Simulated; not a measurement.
## Run report: Na₂CO₃ (charge +1), field-gradient calculation

System: Na₂CO₃ (C2/m, 12 atoms in the cell, total charge +1).
Method: DFT, PBE, plane waves, PAW, no spin polarisation.

The structure derives from a Materials Project entry. Figures and captions count atoms from 1; the log counts them from 0 in places.

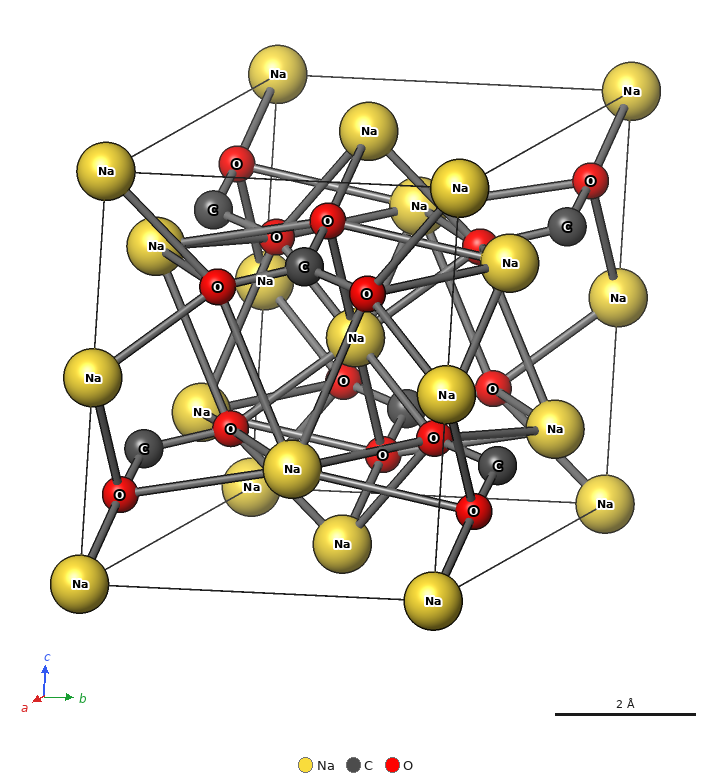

The structure (ball-and-stick view of the cell 2 times as large as that of the calculation, set on its symmetry axes, seen slightly off an axis).

Input file
```yaml
crystal:
  lattice:
    - [4.392383748, -2.6322013504, 0.0]
    - [4.392383748, 2.6322013504, 0.0]
    - [-1.352101854, 0.0, 5.7653172702]
  atoms:
    - { symbol: Na, position: [0.66906781, 0.66906781, 0.74078507] }
    - { symbol: Na, position: [0.33093219, 0.33093219, 0.25921493] }
    - { symbol: Na, position: [0.0, 0.0, 0.0] }
    - { symbol: Na, position: [0.0, 0.0, 0.5] }
    - { symbol: C, position: [0.335973, 0.335973, 0.75072194] }
    - { symbol: C, position: [0.664027, 0.664027, 0.24927806] }
    - { symbol: O, position: [0.21181048, 0.21181048, 0.83262606] }
    - { symbol: O, position: [0.38969017, 0.81339154, 0.29179268] }
    - { symbol: O, position: [0.18660846, 0.61030983, 0.70820732] }
    - { symbol: O, position: [0.81339154, 0.38969017, 0.29179268] }
    - { symbol: O, position: [0.61030983, 0.18660846, 0.70820732] }
    - { symbol: O, position: [0.78818952, 0.78818952, 0.16737394] }
kpoints:
  mp_grid: { grid: [5, 5, 4] }
scf:
  occupations: { method: fermi_dirac, width: 0.02 }
  n_extra_bands: 4
hamiltonian:
  xc: pbe
  pseudopotentials: { kind: paw, frozen_core: stored }
output:
  forces: true
  stress: true
  populations: true
  efg: { quadrupole_moments_barn: { Na: 0.104, O: -0.02558 } }
accuracy: high
total_charge: 1
```

Command:
```bash
dft run input.yaml --threads 1 --pin off --max-ram 3072MiB --backend cpu --events-out ev --progress --plain --runs-dir out
```

What the program printed
```
scf.n_extra_bands = 4 over 40 filled bands (N_el = 79.0): the run solves 44 bands
Engine: dft, x86_64-unknown-linux-gnu
Pseudopotentials: kind: paw
Pseudopotential: Na, paw, valence charge 9, recommended cutoff 420 eV (normal), Na.paw
Pseudopotential: C, paw, valence charge 4, recommended cutoff 420 eV (normal), C.paw
Pseudopotential: O, paw, valence charge 6, recommended cutoff 420 eV (normal), O.paw
Functional definition: PBE
  parameter kappa = 0.804
  parameter beta = 0.06672455060314922
  exchange = pbe_x(kappa = kappa, mu = beta*pi^2/3)
  correlation = pbe_c(beta = beta)
Crystal: 12 atoms, lattice volume = 133.313 Å³
Basis set: ecut = 420 eV, 2609 PW (Γ), exchange–correlation on 90×90×90 points (8 copies of the dense FFT grid, shifted against one another)
Bands: 44, of which v1, the nominal top of the filled ones, is band 40 counted from 1 (39 counted from 0)
Symmetry: 4 space group operations
Space group: C2/m (ITA 12), of the structure as read, at distance tolerance 5.1e-5 Å
k-points: 33 of 100
Non-local potential: Na, projectors of the file, l = 0: 3, l = 1: 2, l = 2: 1
Non-local potential: C, projectors of the file, l = 0: 2, l = 1: 2, l = 2: 1
Non-local potential: O, projectors of the file, l = 0: 2, l = 1: 2, l = 2: 1
PAW form: soft (Blöchl's): semilocal exchange-correlation on the pseudo side does not see the compensation charge
PAW one-centre angular grid: Na, 110 points (default); XC on 64 Gauss nodes
PAW one-centre angular grid: C, 110 points (default); XC on 64 Gauss nodes
PAW one-centre angular grid: O, 110 points (default); XC on 64 Gauss nodes
Initial density: superposition of atomic densities (neutral atoms scaled as one to the charged cell's electrons: chi_scale 0, normalization atom), corrected by the library's trained network
Initial wavefunctions: pseudopotential atomic-orbital guess
Functional: x = pbe(κ = 0.804, μ = 0.2195149727645171), c = pbe(β = 0.06672455060314922)
SCF iter   1: F=—  HF=-9862.315827 eV  |F-HF|=—  |Δ(HF+E_count)|=         —  Δρ=3.32e-2  dr2=8.33e-1  ethr=1.77e-3  ⟨swp⟩=7.0  Hψ=6050  notcnv=0
preconditioner: auto → LDOS  [metal: Δε(μ)=0.010 eV  Ē_g=18.596 eV  σ=0.020 eV  W_gap=0.13  n_scr=30 (ndim 8)  ℏωp=27.1 eV  f_vac=0.060  D(μ)=10.61/eV (n_scr^D=128)  β→1.0]
SCF iter   2: F=—  HF=-9862.058344 eV  |F-HF|=—  |Δ(HF+E_count)|=   2.57e-1  Δρ=2.01e-2  dr2=2.38e-1  ethr=1.05e-3  ⟨swp⟩=3.0  Hψ=3293  notcnv=0
SCF iter   3: F=—  HF=-9861.877068 eV  |F-HF|=—  |Δ(HF+E_count)|=   1.81e-1  Δρ=2.92e-3  dr2=7.07e-3  ethr=3.01e-4  ⟨swp⟩=2.2  Hψ=2910  notcnv=0
SCF iter   4: F=—  HF=-9861.875670 eV  |F-HF|=—  |Δ(HF+E_count)|=   1.40e-3  Δρ=1.13e-3  dr2=1.77e-3  ethr=8.95e-6  ⟨swp⟩=2.0  Hψ=2877  notcnv=0
SCF iter   5: F=—  HF=-9861.875738 eV  |F-HF|=—  |Δ(HF+E_count)|=   6.79e-5  Δρ=9.14e-4  dr2=1.15e-3  ethr=2.24e-6  ⟨swp⟩=2.0  Hψ=1678  notcnv=0
SCF iter   6: F=—  HF=-9861.875704 eV  |F-HF|=—  |Δ(HF+E_count)|=   3.43e-5  Δρ=7.01e-4  dr2=6.57e-4  ethr=1.46e-6  ⟨swp⟩=1.2  Hψ=1463  notcnv=0
SCF iter   7: F=—  HF=-9861.875654 eV  |F-HF|=—  |Δ(HF+E_count)|=   4.97e-5  Δρ=3.57e-4  dr2=1.48e-4  ethr=8.31e-7  ⟨swp⟩=2.0  Hψ=1685  notcnv=0
SCF iter   8: F=—  HF=-9861.875657 eV  |F-HF|=—  |Δ(HF+E_count)|=   2.63e-6  Δρ=6.53e-5  dr2=4.62e-6  ethr=1.88e-7  ⟨swp⟩=2.0  Hψ=2025  notcnv=0
SCF iter   9: F=—  HF=-9861.875545 eV  |F-HF|=—  |Δ(HF+E_count)|=   1.12e-4  Δρ=2.56e-5  dr2=6.03e-7  ethr=5.84e-9  ⟨swp⟩=2.0  Hψ=2612  notcnv=0
SCF iter  10: F=—  HF=-9861.875546 eV  |F-HF|=—  |Δ(HF+E_count)|=   6.47e-8  Δρ=1.14e-5  dr2=1.02e-7  ethr=7.63e-10  ⟨swp⟩=2.0  Hψ=2751  notcnv=0
iter 11 met the thresholds in force, and the SCF goes on for the forces or the stress (scf.convergence.dr2_threshold)
SCF iter  11: F=-9861.875545 eV  HF=-9861.875545 eV  |F-HF|=6.83e-9  |Δ(HF+E_count)|=   3.03e-8  Δρ=2.58e-6  dr2=5.12e-9  ethr=1.27e-10  ⟨swp⟩=4.0  Hψ=4759  notcnv=0
SCF iter  12: F=—  HF=-9861.875545 eV  |F-HF|=—  |Δ(HF+E_count)|=   8.11e-9  Δρ=9.04e-7  dr2=6.64e-10  ethr=6.49e-12  ⟨swp⟩=2.0  Hψ=2770  notcnv=0
SCF iter  13: F=-9861.875545 eV  HF=-9861.875545 eV  |F-HF|=2.18e-11  |Δ(HF+E_count)|=  5.82e-10  Δρ=1.96e-7  dr2=2.71e-11  ethr=1.00e-12  ⟨swp⟩=5.0  Hψ=5712  notcnv=0
SCF 1 converged in 13 iterations: F = -9861.875545 eV  dr2 = 2.71e-11
  greatest PAW one-centre occupation: 0.999 electrons in one spin orbital (limit 2), on the Na atom at site 3 (counted from 0), in its partial waves of l = 0
```

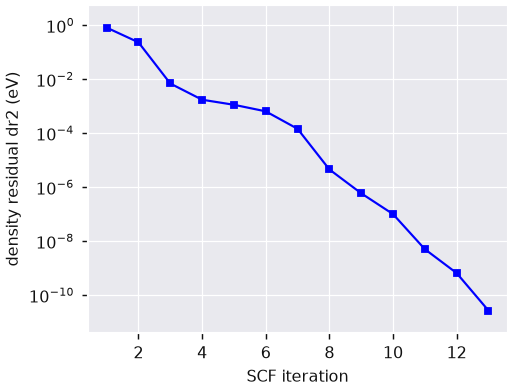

Convergence of the self-consistent field: density residual dr2 against the SCF iteration. The residual falls at every step.

```
SCF converged after 13 iterations
Free energy (F): -9861.875545 eV
Harris-Foulkes:  -9861.875545 eV  (|F-HF|=2.18e-11)
Internal energy: -9861.862255 eV  (E = F + TS)
E sigma→0 (E₀):  -9861.868900 eV
Entropy (-TS):   -0.013290 eV (-1.108 meV/atom)
Fermi energy:    3.500334 eV
--- Per-component energies (eV) ---
  E_band       = -962.462992
  E_kinetic    = 1710.372267
  E_local      = -7172.306542  (includes V_loc(G=0)·N_el)
  E_nonlocal   = 802.549482
  E_hartree    = 2479.052191
  E_xc         = -687.194335
  E_vxc        = -874.181706  (∫ρ·V_xc dr)
  E_paw        = -2199.583959  (= ΣΔE_a)
  E_vpaw       = -387.015423  (= ΣTr[D̂ρ^β])
  E_aug_tail   = 0.014481  (compensation charges beyond the density's cutoff)
  E_ewald      = -4794.765841
  E_smearing   = -0.013290  (= −TS)
  E_closure    = 0.000000  (closes the sum)
  E_deformation_potential = 13.236971  (in the stress; not in F)
  Σ components = -9861.875545   (vs F -9861.875545, Δ=0.00e0)
--- Forces (eV/Å), atoms counted from 1 ---
  atom   1  Na    -0.03573959     0.00000000    -0.01636435
  atom   2  Na     0.03573959    -0.00000000     0.01636435
  atom   3  Na    -0.00000000     0.00000000     0.00000000
  atom   4  Na    -0.00000000     0.00000000     0.00000000
  atom   5  C      0.06640543     0.00000000    -0.00996934
  atom   6  C     -0.06640543    -0.00000000     0.00996934
  atom   7  O      0.50066526     0.00000000    -0.14844437
  atom   8  O      0.25608120    -0.46972701    -0.06502292
  atom   9  O     -0.25608120    -0.46972701     0.06502292
  atom  10  O      0.25608120     0.46972701    -0.06502292
  atom  11  O     -0.25608120     0.46972701     0.06502292
  atom  12  O     -0.50066526    -0.00000000     0.14844437
  max |Σ_I F_I| component: 1.11e-16 eV/Å
--- Stress (GPa, compression-positive) ---
        8.019784       0.000000       0.676391
        0.000000       7.253173      -0.000000
        0.676383      -0.000000       9.534288
  P = ⅓ Tr σ = 8.2691 GPa (82.691 kbar)
--- PAW observables at the nuclei: V_zz in 10²¹ V/m², potentials from the cell's mean, atoms counted from 1 ---
  atom   1  Na V_zz =    +0.496639   η = 0.3382   by run symmetry: allowed   C_q = +1.2489 MHz
            electrostatic potential = -977.191087 V   contact ρ = none
  atom   2  Na V_zz =    +0.496639   η = 0.3382   by run symmetry: allowed   C_q = +1.2489 MHz
            electrostatic potential = -977.191087 V   contact ρ = none
  atom   3  Na V_zz =    -0.353585   η = 0.9719   by run symmetry: allowed   C_q = -0.8892 MHz
            electrostatic potential = -977.967917 V   contact ρ = none
  atom   4  Na V_zz =    +0.580607   η = 0.0154   by run symmetry: allowed   C_q = +1.4601 MHz
            electrostatic potential = -977.971861 V   contact ρ = none
  atom   5  C  V_zz =    +2.607512   η = 0.0071   by run symmetry: allowed
            electrostatic potential = -407.635475 V   contact ρ = none
  atom   6  C  V_zz =    +2.607512   η = 0.0071   by run symmetry: allowed
            electrostatic potential = -407.635475 V   contact ρ = none
  atom   7  O  V_zz =    +9.602771   η = 0.3037   by run symmetry: allowed   C_q = -5.9395 MHz
            electrostatic potential = -618.530777 V   contact ρ = none
  atom   8  O  V_zz =    +9.531008   η = 0.2508   by run symmetry: allowed   C_q = -5.8951 MHz
            electrostatic potential = -618.529726 V   contact ρ = none
  atom   9  O  V_zz =    +9.531008   η = 0.2508   by run symmetry: allowed   C_q = -5.8951 MHz
            electrostatic potential = -618.529726 V   contact ρ = none
  atom  10  O  V_zz =    +9.531008   η = 0.2508   by run symmetry: allowed   C_q = -5.8951 MHz
            electrostatic potential = -618.529726 V   contact ρ = none
  atom  11  O  V_zz =    +9.531008   η = 0.2508   by run symmetry: allowed   C_q = -5.8951 MHz
            electrostatic potential = -618.529726 V   contact ρ = none
  atom  12  O  V_zz =    +9.602771   η = 0.3037   by run symmetry: allowed   C_q = -5.9395 MHz
            electrostatic potential = -618.530777 V   contact ρ = none
--- Band table (eV; the first three rows and the last of 33) ---
  k-point 0: bands = ["-45.5216", "-45.5207", "-44.9150", "-44.8987", "-18.0409", "-18.0063", "-17.4873", "-17.4690", "-17.4535", "-17.4488", "-17.4451", "-17.4405", "-16.9320", "-16.9283", "-16.8668", "-16.8380", "-16.8299", "-16.7669", "-14.8224", "-14.7824", "-14.7263", "-14.6703", "-4.2852", "-3.9427", "-2.4349", "-2.1273", "-2.0864", "-2.0326", "-1.9358", "-1.3099", "1.4890", "1.6835", "1.9599", "2.0110", "2.0999", "2.1608", "2.2428", "2.3195", "3.6629", "3.6863", "8.6606", "9.5618", "9.6025", "12.8900"]
  k-point 1: bands = ["-45.5215", "-45.5208", "-44.9133", "-44.9004", "-18.0533", "-18.0291", "-17.4614", "-17.4554", "-17.4518", "-17.4449", "-17.4410", "-17.4404", "-16.9210", "-16.9149", "-16.8679", "-16.8445", "-16.8373", "-16.7817", "-14.8144", "-14.7703", "-14.7451", "-14.6816", "-4.2467", "-4.0062", "-2.3221", "-2.1518", "-2.1000", "-1.9664", "-1.9340", "-1.4799", "1.5679", "1.6869", "1.9341", "1.9601", "1.9939", "2.0997", "2.3016", "2.4893", "3.6140", "3.7172", "9.0136", "9.3869", "9.8756", "12.1440"]
  k-point 2: bands = ["-45.5213", "-45.5209", "-44.9108", "-44.9029", "-18.0602", "-18.0549", "-17.4573", "-17.4479", "-17.4446", "-17.4405", "-17.4317", "-17.4258", "-16.8988", "-16.8875", "-16.8874", "-16.8731", "-16.8186", "-16.8078", "-14.7937", "-14.7765", "-14.7536", "-14.6975", "-4.1637", "-4.1126", "-2.2049", "-2.1869", "-2.0173", "-1.9306", "-1.8328", "-1.8102", "1.7108", "1.7134", "1.8117", "1.8220", "2.0036", "2.1038", "2.3603", "2.5726", "3.5845", "3.7288", "9.1732", "9.6174", "10.5321", "10.7255"]
  k-point 32: bands = ["-45.5214", "-45.5208", "-44.9108", "-44.9029", "-18.1129", "-18.0815", "-17.4733", "-17.4585", "-17.4573", "-17.4490", "-17.3455", "-17.3259", "-16.9116", "-16.8982", "-16.8934", "-16.8801", "-16.8199", "-16.8006", "-14.8477", "-14.8004", "-14.7483", "-14.7065", "-3.7494", "-3.5660", "-2.4710", "-2.3584", "-2.2332", "-1.9014", "-1.8448", "-1.5249", "1.0690", "1.5471", "1.8041", "1.8837", "2.0507", "2.2612", "2.2843", "2.3942", "3.2313", "3.4028", "9.2927", "9.4907", "10.9916", "12.2736"]
--- Löwdin populations: 12 sites ---
  site symbol       q [e]
     0     Na      8.1937
     1     Na      8.1937
     2     Na      8.2097
     3     Na      8.2101
     4      C      3.3055
     5      C      3.3055
     6      O      6.5185
     7      O      6.5282
     8      O      6.5282
     9      O      6.5282
    10      O      6.5282
    11      O      6.5185
  spilling = 0.005472 (of n_electrons = 79.000000)
```

File populations.tsv
```
# site	symbol	l	j	q
# orbitals = lowdin
# n_electrons = 79.000000
# spilling = 0.005472
0	Na	0_2S	-	1.984755
0	Na	0_3S	-	0.212320
0	Na	1_2P	-	5.996584
1	Na	0_2S	-	1.984755
1	Na	0_3S	-	0.212320
1	Na	1_2P	-	5.996584
2	Na	0_2S	-	1.979152
2	Na	0_3S	-	0.235684
2	Na	1_2P	-	5.994889
3	Na	0_2S	-	1.979380
3	Na	0_3S	-	0.235902
3	Na	1_2P	-	5.994817
4	C	0_2S	-	0.805644
4	C	1_2P	-	2.499833
5	C	0_2S	-	0.805644
5	C	1_2P	-	2.499833
6	O	0_2S	-	1.676330
6	O	1_2P	-	4.842139
7	O	0_2S	-	1.676806
7	O	1_2P	-	4.851366
8	O	0_2S	-	1.676806
8	O	1_2P	-	4.851366
9	O	0_2S	-	1.676806
9	O	1_2P	-	4.851366
10	O	0_2S	-	1.676806
10	O	1_2P	-	4.851366
11	O	0_2S	-	1.676330
11	O	1_2P	-	4.842139
```

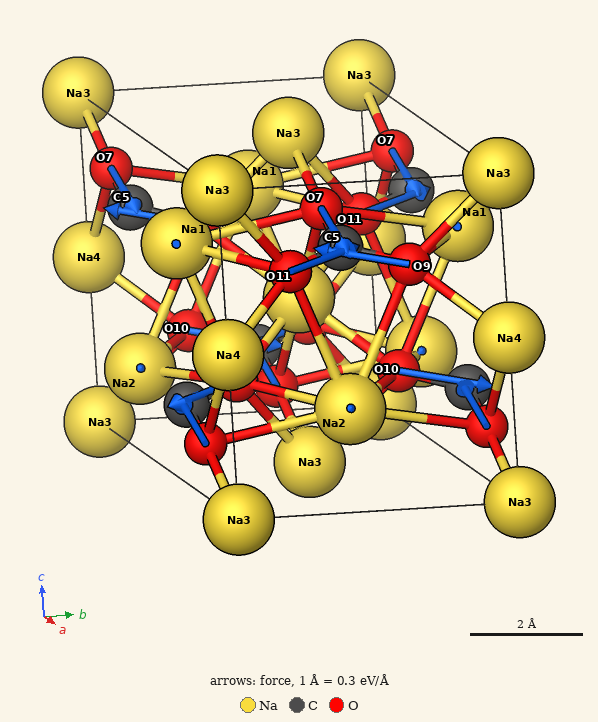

Forces on the atoms as blue arrows (ball-and-stick view of the cell 2 times as large as that of the calculation, set on its symmetry axes, seen slightly off an axis; atoms are numbered from 1 in the order of the input). The largest act on O8, O9, O10, O11 (0.54 eV/Å); O7, O12 (0.52 eV/Å). The geometry is not a stationary point of this energy.

Summary

- outcome: converged
- space group (tolerance 0.01 Å): C2/m (12)
- electrons treated: 79
- free energy: −9861.8755 eV
- Fermi energy: 3.500 eV
- pressure: 8.27 GPa
- field gradient V_zz (10²¹ V/m²): Na 0.50, Na 0.50, Na −0.35, Na 0.58, C 2.61, C 2.61, O 9.60, O 9.53 (the first 8 of 12 sites)
- largest force (length of the vector), held atoms and coordinates included: 0.539 eV/Å
- hardware: 1 thread of Intel Xeon @ 2.50GHz (Skylake/Cascade Lake), 64 GiB of memory available, shared host
- wall time: 20 s
- peak memory: 0.54 GiB

Remarks

Settings chosen away from the usual ones: scf.n_extra_bands = 4, accuracy = "high", total_charge = 1. The cell holds an odd number of electrons but the run has no spin polarisation, so it comes out as a metal.
